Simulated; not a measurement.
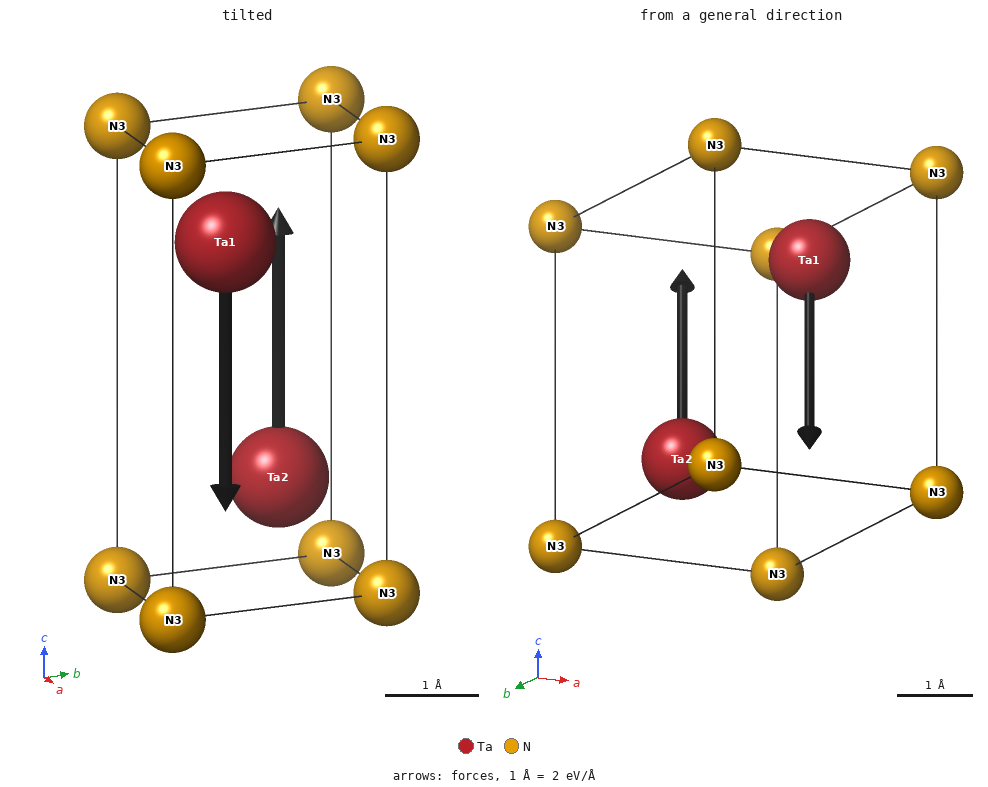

View slightly off an axis and from a general direction, drawn as a spheres-only model. The parallelepiped is the simulation cell. The arrows are the computed forces on the atoms.

System: Ta₂N. Results below were computed with DFT PBE, scalar-relativistic, plane waves, PAW; the settings were cutoff 420 eV, 15×15×10 k-mesh, Gaussian smearing of 0.1 eV, no spin polarisation.

Do the forces show a relaxed structure?

No. The atoms still feel forces of up to about 4.9 eV/Å, far above a usual threshold of 0.01 to 0.03 eV/Å.

Which atom is pushed hardest?

Ta1 and Ta2, about 4.9 eV/Å.

The cell started as a structure listed in the Materials Project. The cell was then strained or its atoms displaced on purpose. It went into a calculation with the program.

The PBE single point behind this (3 atoms in its input) needed 9.5 s on one thread (processor not recorded). The program was a development build.
